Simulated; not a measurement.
# V_Al in AlH3 (R-3c), charge 0

Wanted: the geometry of V_Al at charge 0 in AlH3 (R-3c), and the states that it brings. We take a cell of 64 host atoms with 1 Al taken out.

Main program and level: unnamed code; plane-wave PAW DFT, PBEsol; relaxation and single points of a defect supercell.

**1. Set-up**

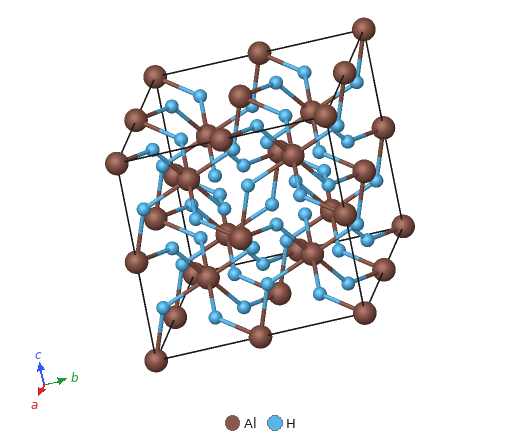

The cell as given, slightly off an axis (aluminium brown, hydrogen blue). Bonds to atoms that aren't drawn are left out. Some periodic images of atoms are drawn too.

The cell holds 63 atoms: 15 Al and 48 H. Its edges and angles: a = 9.317 Å, b = 9.317 Å, c = 9.317 Å, α = 55.6°, β = 55.6°, γ = 55.6°. It derives from AlH3 (space group R-3c). Nearest the centre at fractional (0.500, 0.500, 0.500): H23 at 1.72 Å, H28 at 1.72 Å, H38 at 1.72 Å, H13 at 1.72 Å, H56 at 1.72 Å, H43 at 1.72 Å, H39 at 3.09 Å, H21 at 3.09 Å.

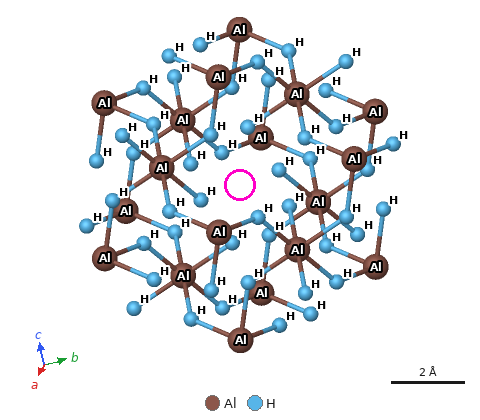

The atoms within 5 Å of the centre. A ring marks the centre wherever it is empty.

Coordinates:

```xyz
63
Lattice="4.3455 2.5088 7.8505 -4.3455 2.5088 7.8505 0.0000 -5.0177 7.8505" Properties=species:S:1:pos:R:3 pbc="T T T"
Al    0.0000    0.0000    5.8878
Al    0.0000    0.0000    0.0000
H    -0.7552    1.2008    4.9065
H     1.4175    0.0536    4.9065
H     0.6623    1.2544    6.8691
H    -1.4175   -0.0536    6.8691
H     0.7552   -1.2008    6.8691
H    -0.6623   -1.2544    4.9065
Al    0.0000   -2.5088    9.8131
Al    0.0000   -2.5088    3.9252
H    -0.7552   -1.3081    8.8318
H     1.4175   -2.4552    8.8318
H     0.6623   -1.2544   10.7944
H    -1.4175   -2.5625   10.7944
H     0.7552   -3.7096   10.7944
H    -0.6623   -3.7633    8.8318
Al   -2.1727    1.2544    9.8131
Al   -2.1727    1.2544    3.9252
H    -2.9279    2.4552    8.8318
H    -0.7552    1.3081    8.8318
H    -1.5104    2.5088   10.7944
H    -3.5902    1.2008   10.7944
H    -1.4175    0.0536   10.7944
H    -2.8350    0.0000    8.8318
Al   -2.1727   -1.2544   13.7383
Al   -2.1727   -1.2544    7.8505
H    -2.9279   -0.0536   12.7570
H    -0.7552   -1.2008   12.7570
H    -1.5104    0.0000   14.7196
H    -3.5902   -1.3081   14.7196
H    -1.4175   -2.4552   14.7196
H    -2.8350   -2.5088   12.7570
Al    2.1727    1.2544    9.8131
Al    2.1727    1.2544    3.9252
H     1.4175    2.4552    8.8318
H     3.5902    1.3081    8.8318
H     2.8350    2.5088   10.7944
H     0.7552    1.2008   10.7944
H     2.9279    0.0536   10.7944
H     1.5104    0.0000    8.8318
Al    2.1727   -1.2544   13.7383
Al    2.1727   -1.2544    7.8505
H     1.4175   -0.0536   12.7570
H     3.5902   -1.2008   12.7570
H     2.8350    0.0000   14.7196
H     0.7552   -1.3081   14.7196
H     2.9279   -2.4552   14.7196
H     1.5104   -2.5088   12.7570
Al    0.0000    2.5088   13.7383
Al    0.0000    2.5088    7.8505
H    -0.7552    3.7096   12.7570
H     1.4175    2.5625   12.7570
H     0.6623    3.7633   14.7196
H    -1.4175    2.4552   14.7196
H     0.7552    1.3081   14.7196
H    -0.6623    1.2544   12.7570
Al    0.0000    0.0000   17.6635
H    -0.7552    1.2008   16.6822
H     1.4175    0.0536   16.6822
H     0.6623    1.2544   18.6448
H    -1.4175   -0.0536   18.6448
H     0.7552   -1.2008   18.6448
H    -0.6623   -1.2544   16.6822
```

The host's dielectric constants go in as inputs: (4.97, 4.97, 5.17) for the electrons alone, (11.61, 11.61, 14.44) with the ions, computed on the host (DFPT, PBEsol).

The cell's shortest repeat is 8.7 Å.

Spin is on, and the cell's moment is fixed at 3 μB.

**2. Relaxation, PBEsol**

Each atom starts 0.05 Å or so off its site in a random direction: a symmetric start keeps its symmetry, and would miss off-centre moves and Jahn–Teller distortions. Forces are taken at the zone centre alone. The moment is locked at 3 μB to get this spin state; other moments, where tried, are runs of their own.

A first try with fixed occupations did not converge (100 cycles in all, 47 s). This run has a Fermi–Dirac width of 0.01 eV.

q0_M3.relax_smeared/input.yaml reads:

```yaml
crystal:
  lattice:
    - [2.17272665, 1.25442433, 3.92522727]
    - [-2.17272665, 1.25442433, 3.92522727]
    - [0.0, -2.50884862, 3.92522728]
  atoms:
    - { symbol: Al, position: [0.5, 0.5, 0.5] }
    - { symbol: Al, position: [0.0, 0.0, 0.0] }
    - { symbol: H, position: [0.40241194, 0.75, 0.09758806] }
    - { symbol: H, position: [0.75, 0.09758806, 0.40241194] }
    - { symbol: H, position: [0.90241194, 0.59758806, 0.25] }
    - { symbol: H, position: [0.25, 0.90241194, 0.59758806] }
    - { symbol: H, position: [0.59758806, 0.25, 0.90241194] }
    - { symbol: H, position: [0.09758806, 0.40241194, 0.75] }
  supercell: [2, 2, 2]
  defects: [{ vacancy: 57 }]
basis:
  ecutwfc: 420
  xc_grid: 2
hamiltonian:
  xc: pbesol
kpoints:
  mp_grid: { grid: [1, 1, 1] }
magnetization:
  spin_polarized: true
  initial_magnetization: 3
  spin_locking: { lock_magnetization: hard }
scf:
  occupations: { method: fermi_dirac, width: 0.01 }
  max_iter: 100
output:
  forces: true
  charged_corrections:
    epsilon: [4.97, 4.97, 5.17]
    static_epsilon: [11.61, 11.61, 14.44]
relax:
  f_tol: 0.01
  max_steps: 80
  random_displacement: { amplitude: 0.05, seed: 2644 }
checkpoint:
  write: "../q0_M3.relax_smeared.run"
  compress: false
  write_wavefunctions: true
  write_every: 100000
```

Command:

```
$ dft run input.yaml --threads 2 --pin off --max-ram 3768MiB --backend cpu --events-out ev --progress --plain --runs-dir out
```

Numbers of over 12 decimals in the logs are rounded to 6 here.

The log of the run:

```text
[... repeated set-up lines and file paths are left out, and long positions are rounded to six places ...]
Engine: dft, aarch64-unknown-linux-gnu
Pseudopotentials: kind: paw
Pseudopotential: Al, paw, valence charge 3, recommended cutoff 420 eV (normal), Al.paw
Pseudopotential: H, paw, valence charge 1, recommended cutoff 420 eV (normal), H.paw
Functional definition: PBEsol
  exchange = pbesol_x
  correlation = pbesol_c
Crystal: 63 atoms, lattice volume = 513.518 Å³
Basis set: ecut = 420 eV, 10017 PW (Γ), exchange–correlation on 128×128×128 points (8 copies of the dense FFT grid, shifted against one another)
Bands: 111, of which v1, the nominal top of the filled ones, is band 47 counted from 1 (46 counted from 0)
Symmetry: 1 space group operations
k-points: 1
Non-local potential: Al, projectors of the file, l = 0: 2, l = 1: 2, l = 2: 1
Non-local potential: H, projectors of the file, l = 0: 2, l = 1: 1
PAW form: soft (Blöchl's): semilocal exchange-correlation on the pseudo side does not see the compensation charge
PAW frozen core: Al, regenerated for the run's functional, and the local potential with it (the file was generated under x = pbe(κ = 0.804, μ = 0.219515), c = pbe(β = 0.066725))
PAW one-centre angular grid: Al, 110 points (default); XC on 64 Gauss nodes
PAW one-centre angular grid: H, 110 points (default); XC on 64 Gauss nodes
Initial density: superposition of atomic densities (chi_scale 0.1, normalization cell, long waves kept (reshape's long-wave potential 0.05 eV rms))
Starting moments: Σ|m| = 3 μB on 63 of 63 sites
Initial wavefunctions: pseudopotential atomic-orbital guess
Functional: x = pbesol(κ = 0.804, μ = 0.123457), c = pbesol(β = 0.046)
SCF iter   1: F=—  HF=-8617.727391 eV  |F-HF|=—  |Δ(HF+E_count)|=         —  Δρ=4.23e-2 (↑4.17e-2 ↓4.23e-2)  dr2=2.64e1  dr2_m=3.92e-1  M=3.000 μB ∫|m|=3.022 μB  β_m=0.30  ethr=3.10e-3  ⟨swp⟩=6.0  Hψ=1070  notcnv=0  defer=82
preconditioner: auto → Resta (q_TF=auto, 2.052 Å⁻¹)  ε∞=2.9  [insulator: Δε(μ)=0.044 eV  Ē_g=11.502 eV  σ=0.010 eV  W_gap=0.80  n_scr=70 (ndim 8)  ℏωp=15.8 eV  f_vac=0.000  D(μ)=17.82/eV (n_scr^D=144)  ε∞_Penn≈2.9]
spin=Collinear: Resta preconditioning applied to the charge; magnetization (m = ρ↑ − ρ↓) channel mixes plain (no charge-response kernel on spin).
SCF iter   2: F=—  HF=-8613.499083 eV  |F-HF|=—  |Δ(HF+E_count)|=    4.23e0  Δρ=2.92e-2 (↑2.88e-2 ↓2.92e-2)  dr2=1.29e1  dr2_m=2.26e-1  M=3.000 μB ∫|m|=3.023 μB  β_m=0.62  ethr=3.10e-3  ⟨swp⟩=3.0  Hψ=345  notcnv=0  defer=104
SCF iter   3: F=—  HF=-8610.151375 eV  |F-HF|=—  |Δ(HF+E_count)|=    3.35e0  Δρ=1.74e-2 (↑4.65e-3 ↓1.74e-2)  dr2=4.01e0  dr2_m=2.64e-1  M=3.000 μB ∫|m|=3.093 μB  β_m=0.50  ethr=3.10e-3  ⟨swp⟩=2.0  Hψ=220  notcnv=0  defer=104
SCF iter   4: F=—  HF=-8609.643481 eV  |F-HF|=—  |Δ(HF+E_count)|=   5.08e-1  Δρ=1.07e-2 (↑2.32e-3 ↓1.07e-2)  dr2=1.36e0  dr2_m=1.16e-1  M=3.000 μB ∫|m|=3.085 μB  β_m=0.45  ethr=3.10e-3  ⟨swp⟩=1.0  Hψ=256  notcnv=0  defer=112
SCF iter   5: F=—  HF=-8609.562562 eV  |F-HF|=—  |Δ(HF+E_count)|=   8.09e-2  Δρ=8.56e-3 (↑2.06e-3 ↓8.56e-3)  dr2=8.42e-1  dr2_m=7.58e-2  M=3.000 μB ∫|m|=3.085 μB  β_m=0.73  ethr=1.46e-3  ⟨swp⟩=1.0  Hψ=110  notcnv=0  defer=112
SCF iter   6: F=—  HF=-8609.536814 eV  |F-HF|=—  |Δ(HF+E_count)|=   2.57e-2  Δρ=9.54e-3 (↑9.45e-4 ↓9.54e-3)  dr2=1.09e0  dr2_m=9.58e-2  M=3.000 μB ∫|m|=3.100 μB  β_m=0.55  ethr=9.05e-4  ⟨swp⟩=2.5  Hψ=192  notcnv=0  defer=112
SCF iter   7: F=—  HF=-8609.497956 eV  |F-HF|=—  |Δ(HF+E_count)|=   3.89e-2  Δρ=7.65e-3 (↑5.12e-4 ↓7.65e-3)  dr2=6.67e-1  dr2_m=6.36e-2  M=3.000 μB ∫|m|=3.096 μB  β_m=0.59  ethr=9.05e-4  ⟨swp⟩=1.0  Hψ=183  notcnv=0  defer=112
SCF iter   8: F=—  HF=-8609.471480 eV  |F-HF|=—  |Δ(HF+E_count)|=   2.65e-2  Δρ=2.15e-3 (↑2.11e-4 ↓2.15e-3)  dr2=5.21e-2  dr2_m=5.72e-3  M=3.000 μB ∫|m|=3.085 μB  β_m=0.48  ethr=7.17e-4  ⟨swp⟩=1.0  Hψ=110  notcnv=0  defer=112
SCF iter   9: F=—  HF=-8609.471480 eV  |F-HF|=—  |Δ(HF+E_count)|=   5.15e-7  Δρ=1.97e-3 (↑1.23e-4 ↓1.97e-3)  dr2=4.35e-2  dr2_m=4.68e-3  M=3.000 μB ∫|m|=3.086 μB  β_m=0.55  ethr=5.60e-5  ⟨swp⟩=1.0  Hψ=183  notcnv=0  defer=112
SCF iter  10: F=—  HF=-8609.470035 eV  |F-HF|=—  |Δ(HF+E_count)|=   1.44e-3  Δρ=4.29e-4 (↑6.81e-5 ↓4.29e-4)  dr2=2.04e-3  dr2_m=1.94e-4  M=3.000 μB ∫|m|=3.084 μB  β_m=0.64  ethr=4.68e-5  ⟨swp⟩=1.5  Hψ=116  notcnv=0  defer=112
SCF iter  11: F=—  HF=-8609.470216 eV  |F-HF|=—  |Δ(HF+E_count)|=   1.81e-4  Δρ=1.38e-4 (↑3.24e-5 ↓1.38e-4)  dr2=2.21e-4  dr2_m=2.60e-5  M=3.000 μB ∫|m|=3.085 μB  β_m=0.63  ethr=2.19e-6  ⟨swp⟩=1.0  Hψ=183  notcnv=0  defer=112
SCF iter  12: F=—  HF=-8609.470230 eV  |F-HF|=—  |Δ(HF+E_count)|=   1.39e-5  Δρ=1.60e-4 (↑1.36e-5 ↓1.60e-4)  dr2=2.86e-4  dr2_m=3.24e-5  M=3.000 μB ∫|m|=3.085 μB  β_m=0.58  ethr=2.38e-7  ⟨swp⟩=1.5  Hψ=111  notcnv=0  defer=112
SCF iter  13: F=—  HF=-8609.470222 eV  |F-HF|=—  |Δ(HF+E_count)|=   7.65e-6  Δρ=1.33e-5 (↑7.42e-6 ↓1.33e-5)  dr2=2.23e-6  dr2_m=2.45e-7  M=3.000 μB ∫|m|=3.085 μB  β_m=0.57  ethr=2.69e-9  ⟨swp⟩=3.0  Hψ=505  notcnv=0
SCF iter  14: F=—  HF=-8609.470223 eV  |F-HF|=—  |Δ(HF+E_count)|=   4.73e-7  Δρ=1.03e-5 (↑3.24e-6 ↓1.03e-5)  dr2=1.12e-6  dr2_m=1.51e-7  M=3.000 μB ∫|m|=3.085 μB  β_m=0.63  ethr=2.40e-9  ⟨swp⟩=3.0  Hψ=395  notcnv=0
SCF iter  15: F=—  HF=-8609.470223 eV  |F-HF|=—  |Δ(HF+E_count)|=   8.77e-8  Δρ=6.47e-6 (↑1.11e-6 ↓6.47e-6)  dr2=4.54e-7  dr2_m=5.55e-8  M=3.000 μB ∫|m|=3.085 μB  β_m=0.62  ethr=1.20e-9  ⟨swp⟩=3.0  Hψ=333  notcnv=0
SCF iter  16: F=-8609.470223 eV  HF=-8609.470223 eV  |F-HF|=1.20e-8  |Δ(HF+E_count)|=   2.97e-9  Δρ=1.60e-6 (↑4.21e-7 ↓1.60e-6)  dr2=2.56e-8  dr2_m=3.96e-9  M=3.000 μB ∫|m|=3.085 μB  ethr=4.88e-10  ⟨swp⟩=2.0  Hψ=308  notcnv=0
SCF 1 converged in 16 iterations: F = -8609.470223 eV  dr2 = 2.56e-8
  greatest PAW one-centre occupation: 0.393 electrons in one spin orbital (limit 2), on the Al atom at site 24 (counted from 0), in its partial waves of l = 0
relax step   1: F+E_penalty+E_count = -8609.47022303 eV  Δ(F+E_penalty+E_count) = +0.000e0 eV  max|allowed force component| = 9.450e-1 eV/Å  Δτ_max = 0.0000 Å  (16 SCF iters, dr2 threshold 2.50e-6 eV, accepted)
[... the SCF cycles and remarks between the steps are left out from here to the last step ...]
relax step   2: F+E_penalty+E_count = -8610.23095206 eV  Δ(F+E_penalty+E_count) = -7.607e-1 eV  max|allowed force component| = 4.974e-1 eV/Å  Δτ_max = 0.1949 Å  (8 SCF iters, dr2 threshold 5.58e-5 eV, accepted)
[...]
relax step  35: F+E_penalty+E_count = -8613.21623907 eV  Δ(F+E_penalty+E_count) = -1.408e-3 eV  max|allowed force component| = 3.052e-2 eV/Å  Δτ_max = 0.0358 Å  (6 SCF iters, accepted)
relax step  36: F+E_penalty+E_count = -8613.21937287 eV  Δ(F+E_penalty+E_count) = -3.134e-3 eV  max|allowed force component| = 1.087e-1 eV/Å  Δτ_max = 0.1000 Å  (6 SCF iters, dr2 threshold 2.39e-7 eV, accepted)
relax step  37: F+E_penalty+E_count = -8613.18076783 eV  Δ(F+E_penalty+E_count) = +3.861e-2 eV  max|allowed force component| = 2.995e-1 eV/Å  Δτ_max = 0.1500 Å  (6 SCF iters, dr2 threshold 3.03e-6 eV, rejected (line search))
relax step  38: F+E_penalty+E_count = -8613.22138818 eV  Δ(F+E_penalty+E_count) = -2.015e-3 eV  max|allowed force component| = 2.277e-1 eV/Å  Δτ_max = 0.0738 Å  (7 SCF iters, accepted)
relax step  39: F+E_penalty+E_count = -8613.22436454 eV  Δ(F+E_penalty+E_count) = -2.976e-3 eV  max|allowed force component| = 3.283e-2 eV/Å  Δτ_max = 0.0750 Å  (4 SCF iters, dr2 threshold 5.18e-5 eV, accepted)
relax step  40: F+E_penalty+E_count = -8613.22436472 eV  Δ(F+E_penalty+E_count) = -1.824e-7 eV  max|allowed force component| = 3.289e-2 eV/Å  Δτ_max = 0.0000 Å  (3 SCF iters, accepted)
relax step  41: F+E_penalty+E_count = -8613.21249289 eV  Δ(F+E_penalty+E_count) = +1.187e-2 eV  max|allowed force component| = 1.232e-1 eV/Å  Δτ_max = 0.1125 Å  (7 SCF iters, rejected (line search))
relax step  42: F+E_penalty+E_count = -8613.22647348 eV  Δ(F+E_penalty+E_count) = -2.109e-3 eV  max|allowed force component| = 1.100e-1 eV/Å  Δτ_max = 0.0559 Å  (6 SCF iters, accepted)
relax step  43: F+E_penalty+E_count = -8613.22739962 eV  Δ(F+E_penalty+E_count) = -9.261e-4 eV  max|allowed force component| = 1.901e-2 eV/Å  Δτ_max = 0.0563 Å  (4 SCF iters, dr2 threshold 1.21e-5 eV, accepted)
relax step  44: F+E_penalty+E_count = -8613.22739970 eV  Δ(F+E_penalty+E_count) = -8.841e-8 eV  max|allowed force component| = 1.905e-2 eV/Å  Δτ_max = 0.0000 Å  (3 SCF iters, accepted)
relax step  45: F+E_penalty+E_count = -8613.21308502 eV  Δ(F+E_penalty+E_count) = +1.431e-2 eV  max|allowed force component| = 2.009e-1 eV/Å  Δτ_max = 0.0579 Å  (6 SCF iters, rejected (line search))
relax step  46: F+E_penalty+E_count = -8613.22725229 eV  Δ(F+E_penalty+E_count) = +1.474e-4 eV  max|allowed force component| = 1.546e-2 eV/Å  Δτ_max = 0.0289 Å  (6 SCF iters, rejected (line search))
relax step  47: F+E_penalty+E_count = -8613.22769159 eV  Δ(F+E_penalty+E_count) = -2.919e-4 eV  max|allowed force component| = 7.629e-3 eV/Å  Δτ_max = 0.0142 Å  (5 SCF iters, accepted)
relax step  48: F+E_penalty+E_count = -8613.22773342 eV  Δ(F+E_penalty+E_count) = -4.184e-5 eV  max|allowed force component| = 1.003e-2 eV/Å  Δτ_max = 0.0144 Å  (5 SCF iters, accepted)
relax step  49: F+E_penalty+E_count = -8613.22775033 eV  Δ(F+E_penalty+E_count) = -1.691e-5 eV  max|allowed force component| = 1.089e-2 eV/Å  Δτ_max = 0.0062 Å  (4 SCF iters, accepted)
relax step  50: F+E_penalty+E_count = -8613.22775966 eV  Δ(F+E_penalty+E_count) = -9.329e-6 eV  max|allowed force component| = 3.805e-3 eV/Å  Δτ_max = 0.0030 Å  (4 SCF iters, dr2 threshold 1.19e-7 eV, accepted)
iter 1 solved again at ethr=1.56e-12 eV; its pass at ethr=3.10e-3 eV (dr2=1.45e-9 eV) is discarded
SCF iter   1: F=—  HF=-8613.227760 eV  |F-HF|=—  |Δ(HF+E_count)|=         —  Δρ=2.84e-7 (↑2.84e-7 ↓2.46e-7)  dr2=1.45e-9  dr2_m=5.79e-11  M=3.000 μB ∫|m|=3.092 μB  β_m=0.30  ethr=1.56e-12  ⟨swp⟩=1.0  Hψ=620  notcnv=0  defer=111
SCF iter   2: F=-8613.227760 eV  HF=-8613.227760 eV  |F-HF|=5.04e-10  |Δ(HF+E_count)|=  3.91e-10  Δρ=2.15e-7 (↑2.15e-7 ↓1.89e-7)  dr2=8.47e-10  dr2_m=3.29e-11  M=3.000 μB ∫|m|=3.092 μB  ethr=1.55e-12  ⟨swp⟩=2.0  Hψ=242  notcnv=0
SCF 51 converged in 2 iterations: F = -8613.227760 eV  dr2 = 8.47e-10
relax step  51: F+E_penalty+E_count = -8613.22775966 eV  Δ(F+E_penalty+E_count) = -9.459e-11 eV  max|allowed force component| = 3.806e-3 eV/Å  Δτ_max = 0.0000 Å  (2 SCF iters, accepted)
NSCF: frozen V_eff on 1 k-points
the band table was solved once a step of the walk had ended and its energy, with any forces and stress, was formed, with the checks that follow a solve (1368 applications of the Hamiltonian). They found nothing against the state; [...]
SCF converged after 2 iterations
Magnetization: 3.0000 μB (48.0000 up, 45.0000 down)
Absolute magnetization: 3.0920 μB (∫|ρ↑−ρ↓|, with the PAW one-centre terms)
Spin contamination: 0.0056 ħ² per cell (⟨S²⟩ above its minimum at these occupations)
Per-site moments (μB) at R_I (Å): [(0.013950, 0.714217), (0.013078, 0.700942), (0.00263862, 0.714299), [... 60 left out ...]
Free energy (F): -8613.227760 eV
Harris-Foulkes:  -8613.227760 eV  (|F-HF|=5.04e-10)
Internal energy: -8613.227760 eV  (E = F + TS)
E sigma→0 (E₀):  -8613.227760 eV
Fermi energy:    3.691941 (↑ 4.152592, ↓ 2.414045) eV
--- Per-component energies (eV) ---
  E_band       = -185.114307
  E_kinetic    = 1016.211833
  E_local      = -722.600090  (includes V_loc(G=0)·N_el)
  E_nonlocal   = 218.724175
  E_hartree    = 189.876652
  E_xc         = -1017.232175
  E_vxc        = -993.393158  (∫ρ·V_xc dr)
  E_paw        = -6844.041726  (= ΣΔE_a)
  E_vpaw       = -83.750697  (= ΣTr[D̂ρ^β])
  E_aug_tail   = -0.059636  (compensation charges beyond the density's cutoff)
  E_ewald      = -1454.393879
  E_core_change = 0.287085  (= ΣΔE_core)
  E_smearing   = -0.000000  (= −TS)
  E_closure    = 0.000000  (closes the sum)
  Σ components = -8613.227760   (vs F -8613.227760, Δ=0.00e0)
--- Forces (eV/Å), atoms counted from 1 ---
  atom   1  Al    -0.00035965     0.00002103     0.00011237
  atom   2  Al     0.00067462    -0.00051230     0.00055685
  [... 10 atoms left out ...]
  atom  13  H     -0.00020670    -0.00018278    -0.00013124
  atom  14  H      0.00026245     0.00035700     0.00002093
  [... 6 atoms left out ...]
  atom  21  H      0.00010847     0.00038810    -0.00014064
  [... 1 atom left out ...]
  atom  23  H     -0.00030613    -0.00059488    -0.00019832
  [... 3 atoms left out ...]
  atom  27  H     -0.00013255    -0.00004712    -0.00014084
  atom  28  H     -0.00039785    -0.00054356    -0.00003159
  [... 9 atoms left out ...]
  atom  38  H      0.00237548     0.00129091     0.00380584
  atom  39  H      0.00018741     0.00013611    -0.00037727
  [... 3 atoms left out ...]
  atom  43  H      0.00071119     0.00024782    -0.00033838
  [... 12 atoms left out ...]
  atom  56  H     -0.00226426    -0.00167180    -0.00372314
  [... 7 atoms left out ...]
  max |Σ_I F_I| component: 1.08e-5 eV/Å
--- Band table (eV) ---
  k-point 0 ↑: bands = ["-7.8476", "-6.0622", "-5.6587", "-5.6016", [... 103 left out ...] "12.6963", "12.7515", "13.0300", "13.1228"]
  k-point 0 ↓: bands = ["-7.7293", "-5.9698", "-5.5367", "-5.4260", [... 103 left out ...] "12.8542", "12.8860", "13.2436", "13.3164"]
--- Relaxed structure (51 steps of the walk, 44 accepted, 0 SCFs on fresh bases) ---
  F+E_penalty+E_count = -8613.22775966 eV   max|allowed force component| = 3.806e-3 eV/Å
  atoms:
    - { symbol: Al, position: [0.248495, 0.252879, 0.254876] }
    - { symbol: Al, position: [0.020627, -0.001005, -0.014282] }
    [... 10 atoms left out ...]
    - { symbol: H, position: [0.349676, 0.461735, 0.553479] }
    - { symbol: H, position: [0.114638, 0.458119, 0.802710] }
    [... 6 atoms left out ...]
    - { symbol: H, position: [0.449764, 0.797883, 0.131708] }
    [... 1 atom left out ...]
    - { symbol: H, position: [0.314088, 0.575891, 0.471782] }
    [... 3 atoms left out ...]
    - { symbol: H, position: [0.209938, 0.865940, 0.545011] }
    - { symbol: H, position: [0.448826, 0.531249, 0.666793] }
    [... 9 atoms left out ...]
    - { symbol: H, position: [0.585075, 0.470854, 0.294180] }
    - { symbol: H, position: [0.798628, 0.126937, 0.450801] }
    [... 3 atoms left out ...]
    - { symbol: H, position: [0.563330, 0.447950, 0.633745] }
    [... 12 atoms left out ...]
    - { symbol: H, position: [0.674451, 0.468587, 0.286543] }
    [... 7 atoms left out ...]
```

It took 4.3 min on 2 threads of Arm Neoverse V1, shared host; peak memory 0.7 GiB; 8.4 min of CPU time.

(Continued in part 2 of 2.)

[Logs are printed without paths, hosts, clocks, repeated set-up lines and the standing remarks that a program may print on its own settings, such as how far it seeks lower states.]

[Hosts, paths, dates, database ids (printed as entryN), source tags and the programs' standing remarks are cut or masked in the printed files.]

[A defect's name tells the site on which it was built; relaxed atoms can leave that site.]

[For some hosts the program warned that the k-mesh of the response run may be too coarse for force constants and the static dielectric constant; such warnings are not shown here.]
